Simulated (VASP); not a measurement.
# A VASP study of InSe (AM05): structure first, properties next, part 2 of 9

Aim: relax InSe, then compute properties on the relaxed cell. The start is a computed cell from the Materials Project.

VASP 6.6.1, plane waves and PAW; the level of theory is named at each step.

So far. Step 2 (Relaxing cell and atoms (AM05)): It ends with a largest force of 0.009 eV/Å and a pressure of 0.01 GPa.

## (3) Second relaxation

Level of this step: AM05; plane waves and PAW (In_d, Se) (VASP).

The basis stayed that of the start cell while the cell moved. A rerun from the cell reached resets it; the error of the finite cutoff stays. The mesh changes with the cell too.

The input, INCAR:

```
SYSTEM = InSe
PREC = Accurate
ENCUT = 400
EDIFF = 1E-06
NELM = 100
ISMEAR = 0
SIGMA = 0.05
LREAL = .FALSE.
ALGO = Normal
GGA = AM
NBANDS = 47
LORBIT = 11
LWAVE = .FALSE.
LCHARG = .FALSE.
KPAR = 4
IBRION = 2
NSW = 60
ISIF = 3
EDIFFG = -0.01
```

The input, POSCAR:

```
InSe
1.0
    4.0213270821      0.0000000000      0.0000000000
   -2.0106635411      3.4825714100      0.0000000000
    0.0000000000      0.0000000000     18.9679555320
In Se
4 4
Direct
    0.0000000000      0.0000000000      0.5732554030
    0.0000000000      0.0000000000      0.4267445970
    0.3333333300      0.6666666700      0.9267071333
    0.3333333300      0.6666666700      0.0732928667
    0.6666666700      0.3333333300      0.8596646465
    0.6666666700      0.3333333300      0.1403353535
    0.3333333300      0.6666666700      0.6402529059
    0.3333333300      0.6666666700      0.3597470941
```

The input, KPOINTS:

```
Automatic mesh
0
Gamma
7 7 2
0 0 0
```

Potentials, in the order of the species: In_d and Se (PBE family, release 64).

The run is started by

```sh
> mpirun -np 4 vasp_std
```

Log:

```text
[banner, memory and clock lines left out]
running    4 mpi-ranks, on    1 nodes
 distrk:  each k-point on    1 cores,    4 groups
 distr:  one band on    1 cores,    1 groups

 POSCAR found type information on POSCAR InSe
 POSCAR found :  2 types and       8 ions
 [... a notice as in an earlier step ...]

 LDA part: xc-table for (Slater+PW92), standard interpolation
 POSCAR, INCAR and KPOINTS ok, starting setup
 FFT: planning ... GRIDC
 FFT: planning ... GRID_SOFT
 FFT: planning ... GRID
 WAVECAR not read
 entering main loop
       N       E                     dE             d eps       ncg     rms          rms(c)
DAV:   1     0.709018908324E+03    0.70902E+03   -0.29415E+04  1504   0.145E+03
DAV:   2     0.764551544832E+02   -0.63256E+03   -0.61408E+03  1512   0.405E+02
DAV:   3    -0.237809430312E+02   -0.10024E+03   -0.97560E+02  1836   0.182E+02
DAV:   4    -0.299109462720E+02   -0.61300E+01   -0.60914E+01  1778   0.462E+01
DAV:   5    -0.301496207331E+02   -0.23867E+00   -0.23857E+00  1920   0.894E+00    0.964E+00
DAV:   6    -0.292581060588E+02    0.89151E+00   -0.15374E+00  1982   0.166E+01    0.551E+00
DAV:   7    -0.292185789668E+02    0.39527E-01   -0.99878E-01  2177   0.589E+00    0.133E+00
DAV:   8    -0.292117536709E+02    0.68253E-02   -0.10808E-01  2187   0.329E+00    0.950E-01
DAV:   9    -0.292151490953E+02   -0.33954E-02   -0.17969E-02  1764   0.544E-01    0.371E-01
DAV:  10    -0.292159439727E+02   -0.79488E-03   -0.19480E-03  2316   0.404E-01    0.181E-01
DAV:  11    -0.292165525072E+02   -0.60853E-03   -0.13684E-03  1760   0.200E-01    0.393E-02
DAV:  12    -0.292165612139E+02   -0.87066E-05   -0.97029E-05  2450   0.671E-02    0.472E-02
DAV:  13    -0.292165945194E+02   -0.33306E-04   -0.44979E-05  1725   0.280E-02    0.959E-03
DAV:  14    -0.292165964607E+02   -0.19413E-05   -0.32537E-06  1467   0.224E-02    0.596E-03
DAV:  15    -0.292165979370E+02   -0.14763E-05   -0.18750E-06  1329   0.598E-03    0.130E-03
DAV:  16    -0.292165980876E+02   -0.15060E-06   -0.38391E-07  1193   0.481E-03
   1 F= -.29216598E+02 E0= -.29216598E+02  d E =-.292166E+02
 curvature:   0.00 expect dE= 0.000E+00 dE for cont linesearch  0.000E+00
 trial: gam= 0.00000 g(F)=  0.168E-04 g(S)=  0.776E-04 ort = 0.000E+00 (trialstep = 0.100E+01)
 search vector abs. value=  0.944E-04
 bond charge predicted
       N       E                     dE             d eps       ncg     rms          rms(c)
DAV:   1    -0.292172120228E+02   -0.61409E-03   -0.20780E-02  1935   0.138E+00    0.153E-01
DAV:   2    -0.292167628141E+02    0.44921E-03   -0.16285E-03  1970   0.484E-01    0.582E-02
DAV:   3    -0.292166582967E+02    0.10452E-03   -0.32375E-04  1993   0.189E-01    0.260E-02
DAV:   4    -0.292166520811E+02    0.62155E-05   -0.39374E-05  1785   0.400E-02    0.138E-02
DAV:   5    -0.292166489478E+02    0.31334E-05   -0.63885E-06  1929   0.257E-02    0.601E-03
DAV:   6    -0.292166490454E+02   -0.97668E-07   -0.13535E-06  1098   0.973E-03
   2 F= -.29216649E+02 E0= -.29216649E+02  d E =-.509579E-04
 trial-energy change:   -0.000051  1 .order   -0.000049   -0.000094   -0.000003
 step:   1.0376(harm=  1.0376)  dis= 0.00043  next Energy=   -29.216647 (dE=-0.490E-04)
 reached required accuracy - stopping structural energy minimisation
```

Wall time 43 s (4 MPI ranks of Intel Xeon 6975P-C (Granite Rapids), shared host); peak memory 1.4 GiB.

OUTCAR, selected parts (step 3):

```text
  LATTYP: Found a hexagonal cell.
 ALAT       =     4.0213270821
 C/A-ratio  =     4.7168397757

The static configuration has the point symmetry D_3h.

 Found     16 irreducible k-points:

   k-points           NKPTS =     16   k-points in BZ     NKDIM =     16   number of bands    NBANDS=     47

   dimension x,y,z NGX =    28 NGY =   28 NGZ =  126
   dimension x,y,z NGXF=    56 NGYF=   56 NGZF=  252

   ENCUT  =  400.0 eV  29.40 Ry    5.42 a.u.   6.56  6.56 30.93*2*pi/ulx,y,z

   NELECT =      76.0000    total number of electrons

 E-fermi :   2.7220

 k-point     1 :       0.0000    0.0000    0.0000
  band No.  band energies     occupation
    ...
     34       1.7231      2.00000
     35       1.7426      2.00000
     36       1.7426      2.00000
     37       1.8376      2.00000
     38       2.4542      2.00000
     39       3.5266      0.00000
     40       4.0695      0.00000
     41       4.9250      0.00000
     42       4.9739      0.00000
     43       7.1849      0.00000
    ...

 k-point     2 :       0.1429    0.0000    0.0000
  band No.  band energies     occupation
    ...
     34       1.4276      2.00000
     35       1.5069      2.00000
     36       1.5341      2.00000
     37       2.0062      2.00000
     38       2.4266      2.00000
     39       4.4301      0.00000
     40       4.7546      0.00000
     41       5.6481      0.00000
     42       5.7127      0.00000
     43       6.4681      0.00000
    ...

  Total       -0.0223827     -0.0223827      0.0064852      0.0000000      0.0000000     -0.0000000
  in kB       -0.1348876     -0.1348876      0.0390826      0.0000000      0.0000000     -0.0000000
  external PRESSURE =      -0.0768975 kB  Pullay stress =       0.0000000 kB

  energy-cutoff  :      400.00
  volume of cell :      265.86
      direct lattice vectors                 reciprocal lattice vectors
     4.021639799 -0.000000000 -0.000000000     0.248654790  0.143560910  0.000000000
    -2.010819900  3.482842231  0.000000000     0.000000000  0.287121820  0.000000000
    -0.000000000 -0.000000000 18.980763643     0.000000000 -0.000000000  0.052684919

 POSITION                                       TOTAL-FORCE (eV/Angst)
 -----------------------------------------------------------------------------------
     -0.00000      0.00000     10.88124        -0.000000      0.000000     -0.001958
      4.02164     -0.00000      8.09953        -0.000000      0.000000      0.001958
     -0.00000      2.32189     17.58926         0.000000      0.000000      0.004193
     -0.00000      2.32189      1.39150         0.000000     -0.000000     -0.004193
      2.01082      1.16095     16.31743         0.000000     -0.000000      0.009801
      2.01082      1.16095      2.66333         0.000000     -0.000000     -0.009801
     -0.00000      2.32189     12.15245        -0.000000     -0.000000     -0.005134
     -0.00000      2.32189      6.82831        -0.000000      0.000000      0.005134
 -----------------------------------------------------------------------------------
    total drift:                                0.000017     -0.000010      0.000000

  FREE ENERGIE OF THE ION-ELECTRON SYSTEM (eV)
  ---------------------------------------------------
  free  energy   TOTEN  =       -29.2166490454 eV

  energy  without entropy=      -29.2166490454  energy(sigma->0) =      -29.21664905

 total charge
# of ion       s       p       d       tot
------------------------------------------
    1        0.859   0.672   9.886  11.416
    2        0.859   0.672   9.886  11.416
    3        0.859   0.671   9.886  11.415
    4        0.859   0.671   9.886  11.415
    5        1.470   2.336   0.022   3.827
    6        1.470   2.336   0.022   3.827
    7        1.470   2.336   0.022   3.828
    8        1.470   2.336   0.022   3.828
--------------------------------------------------
tot          9.316  12.029  39.629  60.973

[... 2 parts as in an earlier step ...]

[... 7 further parts left out ...]
```

Little changed from the start: no atom moved by 0.005 Å and no cell edge by 0.1 %.

Numbers from this step:

- irreducible k-points: 16
- free energy (TOTEN): -29.22 eV
- Fermi energy: 2.722 eV
- pressure: -0.007690 GPa
- SCF cycles over all ionic steps: 22

It ends with a largest force of 0.010 eV/Å and a pressure of -0.01 GPa. The volume moved by only 0.08 %, so the volume is settled.

## (4) Single point with fields (AM05)

The relaxed cell gets a fresh self-consistent run, on a basis set for its own volume, to fix the density and to check the remaining stress.

Edit INCAR of step 3 so:

```diff
@@ -13,7 +13,5 @@
 LWAVE = .FALSE.
-LCHARG = .FALSE.
-KPAR = 4
-IBRION = 2
-NSW = 60
-ISIF = 3
-EDIFFG = -0.01
+LCHARG = .TRUE.
+ISIF = 2
+LELF = .TRUE.
+LVHAR = .TRUE.
```

The input, POSCAR:

```
InSe
1.0
    4.0216397993      0.0000000000      0.0000000000
   -2.0108198997      3.4828422311      0.0000000000
    0.0000000000      0.0000000000     18.9807636430
In Se
4 4
Direct
    0.0000000000      0.0000000000      0.5732770404
    0.0000000000      0.0000000000      0.4267229596
    0.3333333300      0.6666666700      0.9266888843
    0.3333333300      0.6666666700      0.0733111157
    0.6666666700      0.3333333300      0.8596825362
    0.6666666700      0.3333333300      0.1403174638
    0.3333333300      0.6666666700      0.6402509631
    0.3333333300      0.6666666700      0.3597490369
```

KPOINTS is that of step 3.

The run is started by

```sh
> mpirun -np 4 vasp_std
```

Log:

```text
[banner, memory and clock lines left out]
running    4 mpi-ranks, on    1 nodes
 distrk:  each k-point on    4 cores,    1 groups
 distr:  one band on    1 cores,    4 groups

 POSCAR found type information on POSCAR InSe
 POSCAR found :  2 types and       8 ions
 [... a notice as in an earlier step ...]

 LDA part: xc-table for (Slater+PW92), standard interpolation
|                                                                             |
|           W    W    AA    RRRRR   N    N  II  N    N   GGGG   !!!           |
|           W    W   A  A   R    R  NN   N  II  NN   N  G    G  !!!           |
|           W    W  A    A  R    R  N N  N  II  N N  N  G       !!!           |
|           W WW W  AAAAAA  RRRRR   N  N N  II  N  N N  G  GGG   !            |
|           WW  WW  A    A  R   R   N   NN  II  N   NN  G    G                |
|           W    W  A    A  R    R  N    N  II  N    N   GGGG   !!!           |
|                                                                             |
|     The number of bands has been changed from the values supplied in        |
|     The orbitals not found in the WAVECAR file will be initialized with     |
|     random numbers, which is usually adequate. For correlated               |
|     calculations, however, you should redo the groundstate calculation.     |
|     I found NBANDS = 47. Now, NBANDS = 48.                                  |
|                                                                             |

 POSCAR, INCAR and KPOINTS ok, starting setup
 FFT: planning ... GRIDC
 FFT: planning ... GRID_SOFT
 FFT: planning ... GRID
 WAVECAR not read
 entering main loop
       N       E                     dE             d eps       ncg     rms          rms(c)
DAV:   1     0.702251611814E+03    0.70225E+03   -0.29413E+04  1536   0.142E+03
DAV:   2     0.717559380668E+02   -0.63050E+03   -0.61067E+03  1560   0.395E+02
DAV:   3    -0.242519683752E+02   -0.96008E+02   -0.93145E+02  1896   0.176E+02
DAV:   4    -0.299270460114E+02   -0.56751E+01   -0.56394E+01  1808   0.445E+01
DAV:   5    -0.301509894046E+02   -0.22394E+00   -0.22387E+00  1944   0.860E+00    0.958E+00
DAV:   6    -0.292578079834E+02    0.89318E+00   -0.14258E+00  2032   0.163E+01    0.555E+00
DAV:   7    -0.292192562146E+02    0.38552E-01   -0.99529E-01  2160   0.582E+00    0.130E+00
DAV:   8    -0.292118572156E+02    0.73990E-02   -0.10718E-01  2232   0.330E+00    0.957E-01
DAV:   9    -0.292151499889E+02   -0.32928E-02   -0.17796E-02  1720   0.539E-01    0.401E-01
DAV:  10    -0.292160970880E+02   -0.94710E-03   -0.20573E-03  2336   0.389E-01    0.189E-01
DAV:  11    -0.292167065735E+02   -0.60949E-03   -0.13689E-03  1752   0.224E-01    0.478E-02
DAV:  12    -0.292167070499E+02   -0.47638E-06   -0.11016E-04  2296   0.862E-02    0.494E-02
DAV:  13    -0.292167440188E+02   -0.36969E-04   -0.51817E-05  1800   0.308E-02    0.170E-02
DAV:  14    -0.292167453036E+02   -0.12848E-05   -0.67461E-06  1888   0.324E-02    0.552E-03
DAV:  15    -0.292167469122E+02   -0.16087E-05   -0.23940E-06  1224   0.674E-03    0.151E-03
DAV:  16    -0.292167470995E+02   -0.18730E-06   -0.56331E-07  1232   0.698E-03
   1 F= -.29216747E+02 E0= -.29216747E+02  d E =-.840334E-11
```

It took 23 s on 4 MPI ranks; peak memory 0.74 GiB.

From OUTCAR (step 4):

```text
  LATTYP: Found a hexagonal cell.
 ALAT       =     4.0216397993
 C/A-ratio  =     4.7196577989

The static configuration has the point symmetry D_3h.

 Found     16 irreducible k-points:

   k-points           NKPTS =     16   k-points in BZ     NKDIM =     16   number of bands    NBANDS=     48

   ENCUT  =  400.0 eV  29.40 Ry    5.42 a.u.   6.56  6.56 30.95*2*pi/ulx,y,z

   NELECT =      76.0000    total number of electrons

 E-fermi :   2.6629

 k-point     1 :       0.0000    0.0000    0.0000
  band No.  band energies     occupation
    ...
     34       1.7233      2.00000
     35       1.7428      2.00000
     36       1.7428      2.00000
     37       1.8377      2.00000
     38       2.4543      2.00000
     39       3.5267      0.00000
     40       4.0696      0.00000
     41       4.9251      0.00000
     42       4.9740      0.00000
     43       7.1849      0.00000
    ...

 k-point     2 :       0.1429   -0.0000    0.0000
  band No.  band energies     occupation
    ...
     34       1.4277      2.00000
     35       1.5071      2.00000
     36       1.5343      2.00000
     37       2.0063      2.00000
     38       2.4267      2.00000
     39       4.4303      0.00000
     40       4.7547      0.00000
     41       5.6482      0.00000
     42       5.7128      0.00000
     43       6.4682      0.00000
    ...

  Total       -0.0059723     -0.0059723      0.0222696      0.0000000      0.0000000      0.0000000
  in kB       -0.0359914     -0.0359914      0.1342059      0.0000000      0.0000000      0.0000000
  external PRESSURE =       0.0207410 kB  Pullay stress =       0.0000000 kB

  energy-cutoff  :      400.00
  volume of cell :      265.86
      direct lattice vectors                 reciprocal lattice vectors
     4.021639799  0.000000000  0.000000000     0.248654790  0.143560910  0.000000000
    -2.010819900  3.482842231  0.000000000     0.000000000  0.287121820  0.000000000
     0.000000000  0.000000000 18.980763643     0.000000000  0.000000000  0.052684919

 POSITION                                       TOTAL-FORCE (eV/Angst)
 -----------------------------------------------------------------------------------
      0.00000      0.00000     10.88124        -0.000000      0.000000     -0.000948
      0.00000      0.00000      8.09953        -0.000000      0.000000      0.000948
     -0.00000      2.32189     17.58926         0.000000     -0.000000      0.003147
     -0.00000      2.32189      1.39150        -0.000000     -0.000000     -0.003147
      2.01082      1.16095     16.31743        -0.000000      0.000000      0.009678
      2.01082      1.16095      2.66333         0.000000      0.000000     -0.009678
     -0.00000      2.32189     12.15245         0.000000      0.000000     -0.005007
     -0.00000      2.32189      6.82831         0.000000     -0.000000      0.005007
 -----------------------------------------------------------------------------------
    total drift:                                0.000017     -0.000010      0.000000

  FREE ENERGIE OF THE ION-ELECTRON SYSTEM (eV)
  ---------------------------------------------------
  free  energy   TOTEN  =       -29.2167470995 eV

  energy  without entropy=      -29.2167470995  energy(sigma->0) =      -29.21674710

 total charge
# of ion       s       p       d       tot
------------------------------------------
    1        0.859   0.672   9.886  11.416
    2        0.859   0.672   9.886  11.416
    3        0.859   0.671   9.886  11.415
    4        0.859   0.671   9.886  11.415
    5        1.470   2.336   0.022   3.827
    6        1.470   2.336   0.022   3.827
    7        1.470   2.336   0.022   3.828
    8        1.470   2.336   0.022   3.828
--------------------------------------------------
tot          9.316  12.028  39.629  60.973

[... 3 parts as in an earlier step ...]

[... 6 further parts left out ...]
```

This step gave:

- SCF cycles: 16
- bands: 48
- Fermi energy: 2.663 eV
- pressure: 0.002074 GPa

Valence electrons inside each PAW sphere by angular momentum. Sphere charges, by row:

```csv
atom,s (e),p (e),d (e),tot (e)
In1,0.859,0.672,9.886,11.42
In2,0.859,0.672,9.886,11.42
In3,0.859,0.671,9.886,11.41
In4,0.859,0.671,9.886,11.41
Se5,1.47,2.336,0.022,3.827
Se6,1.47,2.336,0.022,3.827
Se7,1.47,2.336,0.022,3.828
Se8,1.47,2.336,0.022,3.828
```

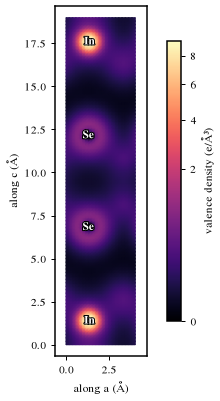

Valence density in the ac plane at fractional y = 0.667, with atoms of In and Se within 0.2 Å of it. It is the smooth field of the valence electrons, not physical close to the nuclei. The colour scale is stretched toward low values.

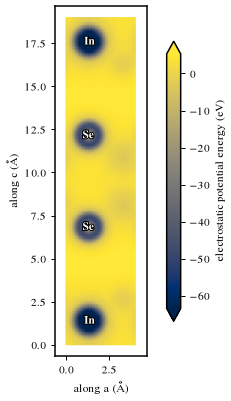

Electrostatic potential energy in the ac plane at fractional y = 0.667, with atoms of In and Se within 0.2 Å of it. With pseudopotentials it is smooth inside the atoms' cores, unlike the true potential.

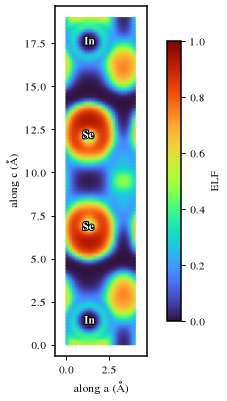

ELF in the ac plane at fractional y = 0.667, with atoms of In and Se within 0.2 Å of it. It is the smooth field of the valence electrons, not physical close to the nuclei.

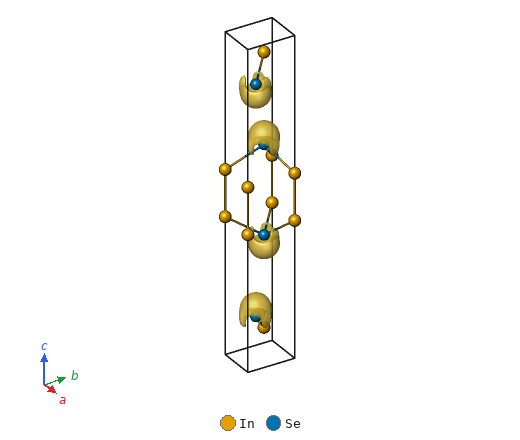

Surface of ELF = 0.85.

In this run the pressure is 0.00 GPa, small enough to go on.

(Part 2 of 9 ends here.)

[Lines on the potential files, build, host, timing and source positions are cut from VASP's logs without a mark.]

[Logs are printed without paths, hosts, clocks, repeated set-up lines and the standing remarks that a program may print on its own settings, such as how far it seeks lower states.]

[Hosts, paths, dates, database ids (printed as entryN), source tags and the programs' standing remarks are cut or masked in the printed files.]

[A measured line is paired with the nearest computed mode of its activity, which favours agreement.]

[In band tables of VASP the shares of atoms and orbitals are scaled to a sum of 1 inside the atoms' spheres.]
